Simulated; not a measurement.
# Bands by layer and vacuum level of monolayer H-MoS2, part 2 of 3

Aim: the bands that angle-resolved photoemission would see on monolayer H-MoS2, and the vacuum level.

From the literature, measured:
- Band energy, valence band maximum at K above that at Gamma: 0.16 eV (scanning tunnelling spectroscopy; monolayer grown on HOPG; 77 K; Difference of STS thresholds assigned to K and Gamma; monolayer on graphite). “Determination of band alignment in the single-layer MoS2/WSe2 heterojunction”, 2015, pmc:4518320.
- Spin–orbit splitting, valence band splitting at K: 144 meV (ARPES, EDC fit, hv=31 eV; MBE-grown epitaxial monolayer islands on graphene/Ir(111); 20 K; From a fit to the energy distribution curve at K; supported on graphene/Ir(111)). “Narrow photoluminescence peak of epitaxial MoS2 on graphene/Ir(111)”, 2018, arxiv:1809.01886.
- Band energy, apparent valence band maximum below Fermi level: 0.29 eV (valence band photoemission, 60 eV, leading-edge extrapolation; CVD monolayer transferred onto Cu(111) foil, as prepared; 300 K; Apparent valence band maximum from a least-squares edge fit; depends on doping and the Cu substrate). “Unraveling High‐Yield Phase‐Transition Dynamics in Transition Metal Dichalcogenides on Metallic Substrates”, 2019, pmc:6446595.

DFT, r2SCAN, plane-wave PAW, default files, scalar-relativistic (the session's first sound run).

So far, gap on the k-mesh (eV): step 2 (the crystal that the slab is cut from) 1.18.

## 3. Relaxation

System of this step: MoS2. The cell holds 3 atoms: 2 S and 1 Mo. Its edges and angles: a = 3.184 Å, b = 3.184 Å, c = 18.104 Å, α = 90.0°, β = 90.0°, γ = 120.0°. It derives from MoS2. How the cell was made: sheets cut from a layered crystal; 1 sheet. Regions: L1, 1 atom (1 S); L2, 1 atom (1 Mo); L3, 1 atom (1 S). Vacuum lies along c.

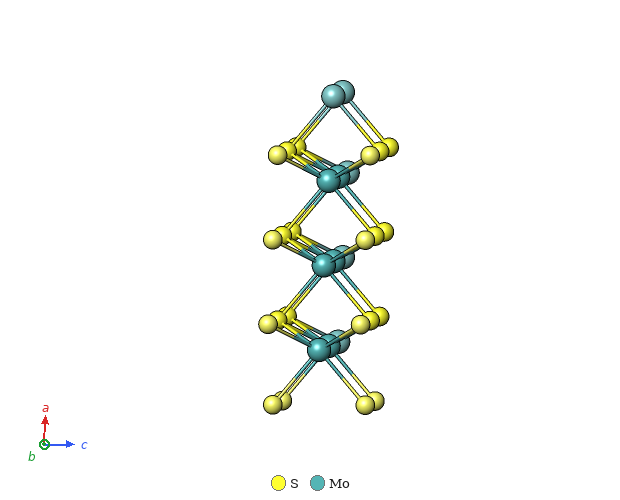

The cell of this step (sulfur yellow, molybdenum teal). 3×2×1 cells are drawn. Some periodic images of atoms are drawn too.

The cut or typed positions aren't at rest, and spectra shift with geometry, so the relaxation comes first. A dispersion term is on.

input.yaml

```yaml
crystal:
  lattice:
    - [3.183718949, 0.0, 0.0]
    - [-1.591859475, 2.757181488, 0.0]
    - [0.0, 0.0, 18.1039034533]
  atoms:
    - { symbol: S, position: [0.666666667, 0.333333333, 0.585724702] }
    - { symbol: Mo, position: [0.333333333, 0.666666667, 0.499996448] }
    - { symbol: S, position: [0.666666667, 0.333333333, 0.414275298] }
kpoints:
  mp_grid: { grid: [12, 12, 1] }
scf:
  occupations: { method: fermi_dirac, width: 0.02 }
  n_extra_bands: 8
hamiltonian:
  xc: r2scan
  pseudopotentials: { kind: paw }
  dispersion: d3bj
output:
  forces: true
  write_potential: true
  volumetric_format: []
relax:
  f_tol: 0.03
  max_steps: 45
```

Started as:

```bash
$ dft run input.yaml --threads 2 --pin off --max-ram 4096MiB --backend cpu --events-out ev --progress --plain --runs-dir out
```

Numbers of over 12 decimals in the logs are rounded to 6 here.

Log:

```text
Warning: the atoms were moved onto the symmetric positions of the space group found under crystal.symmetry.tolerance 1.0e-5 (fractional; no operation is sought that the atoms, as they stand in a round, miss by more than twice it, and no atom is moved by as much as it), and the run uses the moved positions. Before a round's move an operation carried an atom to 8.57e-5 Å from where it should land, the largest such dist [...]
Warning: the engine holds no damping parameters fitted to this dispersion correction and functional, so the run takes those fitted to r2scan beside the three-body term, which d3bj leaves out (hamiltonian.dispersion, under Limitations)
[...]
Crystal: 3 atoms, lattice volume = 158.918 Å³
Basis set: ecut = 500 eV, 4033 PW (Γ), exchange–correlation on 96×96×540 points (64 copies of the dense FFT grid, shifted against one another)
Bands: 21, of which v1, the nominal top of the filled ones, is band 13 counted from 1 (12 counted from 0)
Symmetry: 12 space group operations
[...]
k-points: 19 of 144 (time reversal used)
[...]
SCF iter   1: F=—  HF=-6782.456027 eV  |F-HF|=—  |Δ(HF+E_count)|=         —  Δρ=5.58e-3  dr2=5.20e-2  dr2_τ=5.05e-2  ethr=1.77e-3  ⟨swp⟩=9.2  Hψ=2720  notcnv=0
[...]
SCF iter   6: F=-6782.502441 eV  HF=-6782.502437 eV  |F-HF|=3.60e-6  |Δ(HF+E_count)|=   3.39e-5  Δρ=5.62e-5  dr2=1.95e-6  dr2_τ=3.50e-7  ethr=5.37e-8  ⟨swp⟩=13.2  Hψ=3034  notcnv=0
SCF 1 converged in 6 iterations: F = -6782.502441 eV  dr2 = 1.95e-6
[...]
relax step   1: F+E_penalty+E_count = -6782.50244088 eV  Δ(F+E_penalty+E_count) = +0.000e0 eV  max|allowed force component| = 1.927e-2 eV/Å  Δτ_max = 0.0000 Å  (6 SCF iters, dr2 threshold 2.25e-5 eV, accepted)
[...]
iter 1 solved again at ethr=7.50e-9 eV; its pass at ethr=3.10e-3 eV (dr2=1.95e-6 eV) is discarded
[...]
SCF iter   4: F=-6782.502442 eV  HF=-6782.502442 eV  |F-HF|=6.09e-8  |Δ(HF+E_count)|=   3.69e-7  Δρ=7.41e-6  dr2=3.04e-8  dr2_τ=4.00e-9  ethr=3.85e-10  ⟨swp⟩=10.4  Hψ=2902  notcnv=0
SCF 2 converged in 4 iterations: F = -6782.502442 eV  dr2 = 3.04e-8
relax step   2: F+E_penalty+E_count = -6782.50244171 eV  Δ(F+E_penalty+E_count) = -8.332e-7 eV  max|allowed force component| = 1.977e-2 eV/Å  Δτ_max = 0.0000 Å  (4 SCF iters, accepted)
NSCF: frozen V_eff on 19 k-points
the band table was solved once a step of the walk had ended and its energy, with any forces and stress, was formed, with the checks that follow a solve (3665 applications of the Hamiltonian). They found nothing against the state; the energy, forces and stress were not computed again (output.eigenvalues in the input reference)
[...]
SCF iter   2: F=-6782.502442 eV  HF=-6782.502442 eV  |F-HF|=1.82e-8  |Δ(HF+E_count)|=   5.91e-8  Δρ=4.97e-6  dr2=4.73e-8  dr2_τ=3.53e-9  ethr=1.17e-10  ⟨swp⟩=10.0  Hψ=2375  notcnv=0
SCF 3 converged in 2 iterations: F = -6782.502442 eV  dr2 = 4.73e-8
[...]
WARN: The output density's exchange-correlation potential varies sharply where the density is thin. Do not read a vacuum level from v_tot or v_xc, or from such a field of the output density. On a cell that repeats whose density bears no net charge and no dipole along the vacuum's axis use v_es (v_loc + v_h of the components); under efield.dipole_correction with no amplitude use v_es + v_field, which holds any externa [...]
SCF converged after 2 iterations
Free energy (F): -6782.502442 eV
[...]
Internal energy: -6782.502442 eV  (E = F + TS)
E sigma→0 (E₀):  -6782.502442 eV
Fermi energy:    0.210535 eV
[...]
--- Forces (eV/Å), atoms counted from 1 ---
  atom   1  S      0.00000000     0.00000000    -0.01984621
  atom   2  Mo     0.00000000     0.00000000     0.00000000
  atom   3  S     -0.00000000     0.00000000     0.01984621
  max |Σ_I F_I| component: 2.78e-17 eV/Å
--- Band table (eV; the first three rows and the last of 19) ---
  k-point 0: bands = [... 9 lower, -2.5307, -2.3387, -2.3387, -0.6216, 2.2619, 2.2619, 2.5235, 2.5235, ... 4 higher]
  k-point 1: bands = [... 9 lower, -3.0855, -2.5066, -1.9453, -0.6819, 2.1476, 2.2564, 2.4018, 2.4495, ... 4 higher]
  k-point 2: bands = [... 9 lower, -3.0755, -2.9038, -1.8289, -0.9392, 1.8275, 2.1181, 2.1263, 2.8824, ... 4 higher]
  k-point 18: bands = [... 9 lower, -4.4131, -3.6798, -2.9421, -0.7129, 1.0510, 2.6406, 3.0890, 4.5145, ... 4 higher]
--- Relaxed structure (2 steps of the walk, 2 accepted, 0 SCFs on fresh bases) ---
  F+E_penalty+E_count = -6782.50244171 eV   max|allowed force component| = 1.977e-2 eV/Å
  atoms:
    - { symbol: S, position: [0.666667, 0.333333, 0.585724702] }
    - { symbol: Mo, position: [0.333333, 0.666667, 0.5] }
    - { symbol: S, position: [0.666667, 0.333333, 0.414275298] }
```

It took 16 s on 2 threads of Arm Neoverse V2, shared host; peak memory 0.69 GiB.

No atom moved by 0.005 Å in the relaxation.

Numbers from this step:

| Item | Value |
| --- | --- |
| free energy | -6782.5024 eV |
| Fermi energy | 0.2105 eV |
| gap on the k-mesh | 1.673 eV |
| ionisation potential, upper face | 6.104 eV |
| upper vacuum level less the lowest empty level (Kohn–Sham affinity) | 4.432 eV |
| ionisation potential, lower face | 6.104 eV |

## 4. Layer-resolved bands, DOS and potential

The main run: bands along the zone's path, the projected DOS and the planar potential.

input.yaml

```yaml
crystal:
  lattice:
    - [3.1837189488, 3.0e-10, 0.0]
    - [-1.5918594747, 2.757181488, 0.0]
    - [0.0, 0.0, 18.1039034533]
  atoms:
    - { symbol: S, position: [0.6666666667, 0.3333333333, 0.585724702] }
    - { symbol: Mo, position: [0.3333333333, 0.6666666667, 0.5] }
    - { symbol: S, position: [0.6666666667, 0.3333333333, 0.414275298] }
kpoints:
  mp_grid: { grid: [12, 12, 1] }
scf:
  occupations: { method: fermi_dirac, width: 0.02 }
  n_extra_bands: 8
hamiltonian:
  xc: r2scan
  pseudopotentials: { kind: paw }
output:
  forces: true
  write_potential: true
  volumetric_format: []
  efg: { contact_densities: true }
  dos:
    projected: true
    de: 0.05
    e_range: [-30, 12]
    method: { smearing: { sigma: 0.12, scheme: gaussian } }
  eigenstates:
    kpoints:
      - [0.33333333, 0.33333333, 0.0]
      - [0.31666667, 0.31666667, 0.0]
      - [0.3, 0.3, 0.0]
      - [0.28333333, 0.28333333, 0.0]
      - [0.26666667, 0.26666667, 0.0]
      - [0.25, 0.25, 0.0]
      # [... 40 more points ...]
      - [0.36666667, 0.26666667, 0.0]
      - [0.35, 0.3, 0.0]
    e_range: [-8.0, 6.0]
    unfold:
      supercell_matrix: [[1, 0, 0], [0, 1, 0], [0, 0, 1]]
      layers:
        axis: 3
        edges: [0.193328, 0.435706, 0.457136, 0.542864, 0.564294, 0.806672]
```

Log:

```text
[...]
Crystal: 3 atoms, lattice volume = 158.918 Å³
Basis set: ecut = 500 eV, 4033 PW (Γ), exchange–correlation on 96×96×540 points (64 copies of the dense FFT grid, shifted against one another)
Bands: 21, of which v1, the nominal top of the filled ones, is band 13 counted from 1 (12 counted from 0)
Symmetry: 12 space group operations
[...]
k-points: 19 of 144 (time reversal used)
[...]
SCF iter   1: F=—  HF=-6782.074384 eV  |F-HF|=—  |Δ(HF+E_count)|=         —  Δρ=5.58e-3  dr2=5.20e-2  dr2_τ=5.05e-2  ethr=1.77e-3  ⟨swp⟩=9.2  Hψ=2720  notcnv=0
[...]
SCF iter   8: F=-6782.120797 eV  HF=-6782.120797 eV  |F-HF|=2.35e-8  |Δ(HF+E_count)|=   4.34e-7  Δρ=3.10e-6  dr2=1.08e-8  dr2_τ=2.06e-9  ethr=3.85e-10  ⟨swp⟩=19.5  Hψ=3743  notcnv=0
SCF 1 converged in 8 iterations: F = -6782.120797 eV  dr2 = 1.08e-8
[...]
SCF converged after 8 iterations
Free energy (F): -6782.120797 eV
[...]
Internal energy: -6782.120797 eV  (E = F + TS)
E sigma→0 (E₀):  -6782.120797 eV
Fermi energy:    0.210639 eV
[...]
--- Forces (eV/Å), atoms counted from 1 ---
  atom   1  S     -0.00000000    -0.00000000     0.00791666
  atom   2  Mo    -0.00000000    -0.00000000     0.00000000
  atom   3  S     -0.00000000    -0.00000000    -0.00791666
  max |Σ_I F_I| component: 1.71e-16 eV/Å
[...]
atom   1  S  V_zz =    -5.891348   η = 0.0000   by run symmetry: allowed
            electrostatic potential = -1624.599923 V   contact ρ = 19741.298836 e/Å³
  atom   2  Mo V_zz =    -7.982771   η = 0.0000   by run symmetry: allowed
            electrostatic potential = -6338.646077 V   contact ρ = 594830.775911 e/Å³
  atom   3  S  V_zz =    -5.891348   η = 0.0000   by run symmetry: allowed
            electrostatic potential = -1624.599923 V   contact ρ = 19741.298836 e/Å³
--- Band table (eV; the first three rows and the last of 19) ---
  k-point 0: bands = [... 9 lower, -2.5306, -2.3386, -2.3386, -0.6215, 2.2620, 2.2620, 2.5236, 2.5236, ... 4 higher]
  k-point 1: bands = [... 9 lower, -3.0854, -2.5065, -1.9452, -0.6818, 2.1477, 2.2564, 2.4018, 2.4496, ... 4 higher]
  k-point 2: bands = [... 9 lower, -3.0754, -2.9038, -1.8289, -0.9392, 1.8276, 2.1182, 2.1264, 2.8825, ... 4 higher]
  k-point 18: bands = [... 9 lower, -4.4130, -3.6797, -2.9421, -0.7128, 1.0512, 2.6407, 3.0892, 4.5146, ... 4 higher]
```

Run time: 21 s. Hardware: 2 threads; peak memory 0.67 GiB.

Numbers from this step:

```
free energy                                                         : -6782.1208 eV
Fermi energy                                                        : 0.2106 eV
share of occupied states in no projected shell                      : 0.011 of the occupied states in the window
upper vacuum level less the lowest empty level (Kohn–Sham affinity) : 4.431 eV
```

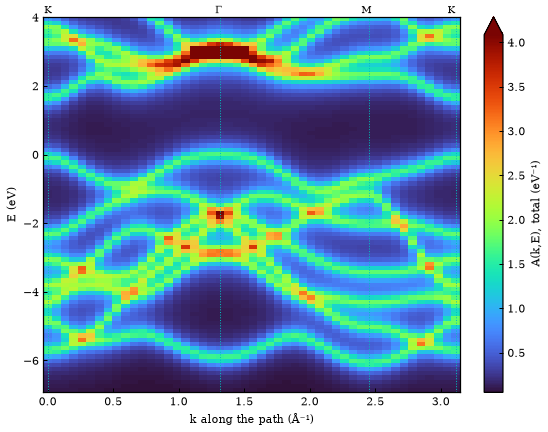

A(k,E), total over k along the path and E. Zero: valence-band maximum.

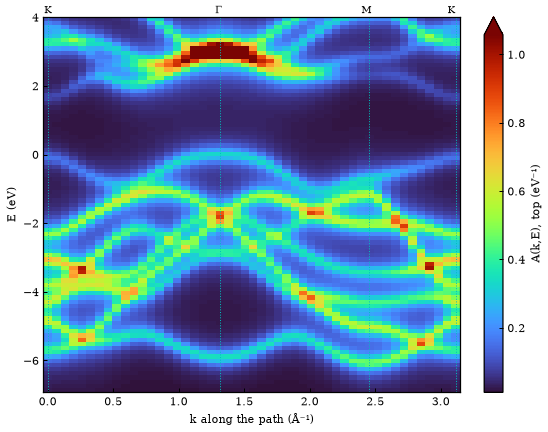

A(k,E), top over k along the path and E. Zero: valence-band maximum.

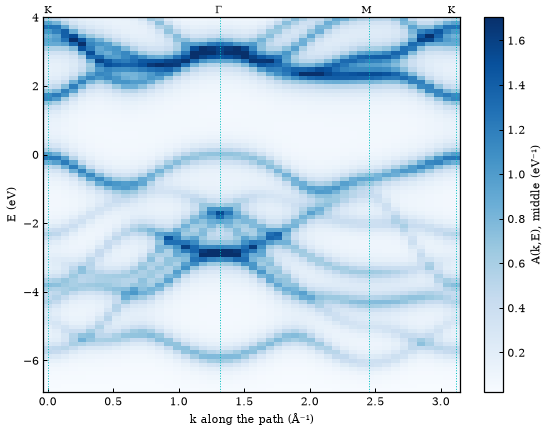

A(k,E), middle over k along the path and E. Zero: valence-band maximum.

Peaks of A(k,E) at the labelled points: for each region the eleven nearest the zero at most, each over 6 % of that point's highest, and the highest may be left out; weight and spread sum the levels within three half widths or 0.3 eV, so near peaks share levels. Peaks of the spectral function, the first 40 of 73 rows:

```csv
point,weight on,E (eV),A (1/eV),weight near the peak,rms spread of levels (eV)
K,total,-5.71,1.742,1,0
K,total,-4.85,1.944,2,0.282
K,total,-4.29,2.088,3,0.434
K,total,-3.81,2.033,2,0.249
K,total,-3.07,1.892,1,0
K,total,-2.33,1.783,1,0
K,total,-0.09,1.657,1,0
K,total,1.67,1.67,1,0
K,total,3.27,1.918,2,0.224
K,total,3.69,1.918,2,0.224
K,top,-5.71,0.429,0.241,0
K,top,-4.85,0.617,0.612,0.281
K,top,-4.29,0.597,0.869,0.435
K,top,-3.81,0.547,0.542,0.248
K,top,-3.07,0.706,0.393,0
K,top,-2.33,0.516,0.285,0
K,top,-0.09,0.154,0.089,0
K,top,1.67,0.087,0.046,0
K,top,3.27,0.421,0.349,0.206
K,top,3.67,0.244,0.349,0.206
K,middle,-5.71,0.496,0.292,0
K,middle,-4.85,0.299,0.374,0.266
K,middle,-4.27,0.532,0.781,0.389
K,middle,-3.79,0.737,0.656,0.241
K,middle,-3.07,0.206,0.065,0
K,middle,-2.33,0.511,0.295,0
K,middle,-0.09,1.249,0.766,0
K,middle,1.67,1.239,0.751,0
K,middle,3.29,0.96,1.161,0.219
K,middle,3.71,1.27,1.161,0.219
Γ,total,-5.91,1.621,1,0
Γ,total,-2.87,3.366,2,0
Γ,total,-1.75,4.21,3,0.091
Γ,total,-0.01,1.7,1,0
Γ,total,2.93,4.535,4,0.131
Γ,total,3.09,4.537,4,0.131
Γ,top,-5.91,0.349,0.216,0
Γ,top,-2.87,0.42,0.236,0
Γ,top,-1.79,0.909,0.684,0.096
Γ,top,-0.01,0.33,0.193,0
```

The DOS has structure finer than the step of the table below, so its rows give means over 1 eV, whole bins alone (the curve runs from -16.6 to 6.81 eV). Peaks (eV: height): total -12.8: 4.86, -4.1: 5.43, -3.4: 5.52, 2.3: 5.33; S 3p -5.3: 2.43, -4.1: 3.36, -3.4: 3.48, -1.8: 2.87; Mo 4d -3.4: 1.82, -0.9: 2.12, 2.3: 3.61, 2.6: 2.85; S 3s -12.8: 3.92; Mo 5p* 6.4: 0.926.

* holds the states left over by the projection beside any projected weight of its own. Table of DOS by E, zero at the valence-band maximum; means over each step; values in states/eV/cell:

```csv
E (eV),total,S 3p,Mo 4d,S 3s,Mo 5p*,Mo 5s
-16,0,0,0,0,0,0
-15,0.175,0.00392,8.7e-4,0.0999,5.3e-4,0.0696
-14,0.650,0.0253,0.0176,0.436,0.00648,0.164
-13,3.11,0.0706,0.392,2.54,0.0293,0.0756
-12,0.0620,4.2e-4,0.0120,0.0494,1.3e-4,3.1e-5
-11,0,0,0,0,0,0
-10,0,0,0,0,0,0
-9,0,0,0,0,0,0
-8,0,0,0,0,0,0
-7,0,0,0,0,0,0
-6,1.14,0.700,0.332,0.0304,0.0196,0.0561
-5,2.02,1.26,0.642,0.0412,0.0348,0.0352
-4,2.66,1.63,0.727,0.172,0.0509,0.0787
-3,2.52,1.53,0.909,0.0333,0.0437,0.00758
-2,2.74,1.94,0.672,0.0646,0.0545,0.00716
-1,2.32,1.20,1.01,0.0306,0.0518,0.0172
0,0.613,0.167,0.424,0.00710,0.0117,0.00253
1,0.00120,1.5e-4,9.6e-4,0,1.9e-5,6.6e-5
2,2.08,0.629,1.36,0.0127,0.0559,0.0210
3,3.31,1.17,1.89,0.0891,0.130,0.0325
4,1.75,0.761,0.827,0.0656,0.0932,5.1e-4
5,0.858,0.342,0.418,0.0646,0.0330,0
6,0.308,0.00336,0.00335,0.00608,0.279,0.0159
```

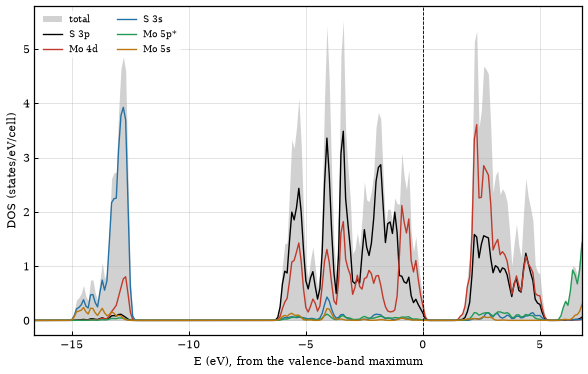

DOS against E.

This run's widths, added to any smearing of the DOS itself: Gaussian 0.2 eV, Lorentzian 0.1 eV. Table of intensity by binding energy, zero at the valence-band maximum; values in % of the maximum within 13 eV:

```csv
binding energy (eV),40.8 eV,1486.7 eV,5414.7 eV
-1,0.814,0.390,0.151
0,21.1,8.96,3.23
1,71.9,33.4,12.3
2,57.5,34.5,13.8
3,47.3,23.4,8.45
4,69.8,44.4,22.3
5,31.7,18.0,7.24
6,17.5,10.5,4.84
7,0.726,0.429,0.204
8,0.346,0.229,0.131
9,0.240,0.193,0.136
10,0.223,0.233,0.196
11,0.321,0.431,0.408
12,1.30,1.99,1.97
13,48.8,84.1,85.7
14,4.94,12.2,13.8
15,0.746,1.96,2.31
16,0.140,0.233,0.239
```

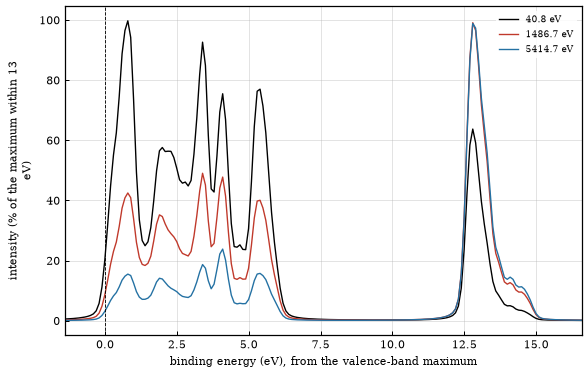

Intensity against binding energy.

Maxima picked by a test of local sharpness, so broad peaks and shoulders can be missing; peaks within 0.45 eV of a curve's cut are left out. Valence peaks, by row:

```csv
photon energy (eV),binding energy (eV),height (% of the maximum within 13 eV),main shell,its share (%)
40.8,12.77,63.85,Mo 4d,56.58
40.8,5.368,77.91,Mo 4d,85.35
40.8,4.668,25.34,Mo 4d,81.1
40.8,4.068,75.75,Mo 4d,78.36
40.8,3.418,93.53,Mo 4d,84.06
40.8,2.768,46.23,Mo 4d,89.11
40.8,2.268,56.59,Mo 4d,85.28
40.8,1.968,57.87,Mo 4d,76.27
40.8,0.8179,100,Mo 4d,95.2
1487,14.12,12.71,S 3s,87.36
1487,12.82,100,S 3s,85.79
1487,5.368,40.49,Mo 4d,62.15
1487,4.718,14.34,Mo 4d,53.3
1487,4.068,48.1,Mo 4d,46.7
1487,3.418,49.57,Mo 4d,60.03
1487,1.918,35.48,S 3p,46.45
1487,0.8179,42.69,Mo 4d,84.39
5415,14.12,14.57,S 3s,84.02
5415,12.82,100,S 3s,94.61
5415,5.368,15.85,Mo 4d,53.72
5415,4.068,24.08,S 3s,36.26
5415,3.418,18.94,Mo 4d,53.17
5415,1.918,14.23,S 3p,40.01
5415,0.8179,15.6,Mo 4d,78.14
```

From the valence-band maximum. The planar mean, electrostatic potential by z:

```csv
z (Å),"planar mean, electrostatic potential (eV)"
0,6.10
1,6.10
2,6.10
3,6.10
4,6.10
5,6.09
6,5.67
7,-3.29
8,-6.70
9,-18.3
10,-6.38
11,-4.91
12,5.49
13,6.08
14,6.10
15,6.10
16,6.10
17,6.10
```

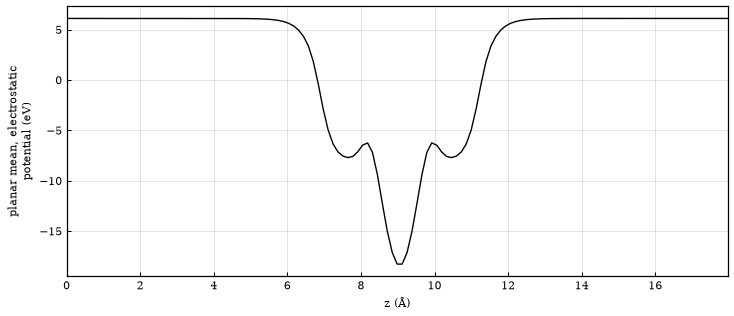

Planar mean, electrostatic potential against z.

(Continued in part 3 of 3.)

[Logs are printed without paths, hosts, clocks, repeated set-up lines and the standing remarks that a program may print on its own settings, such as how far it seeks lower states.]

[Hosts, paths, dates, database ids (printed as entryN), source tags and the programs' standing remarks are cut or masked in the printed files.]

[Maps of the electrostatic potential energy from the program leave out the sawtooth potential of an applied field or a dipole correction, so their vacuum need not be flat; work functions include it.]
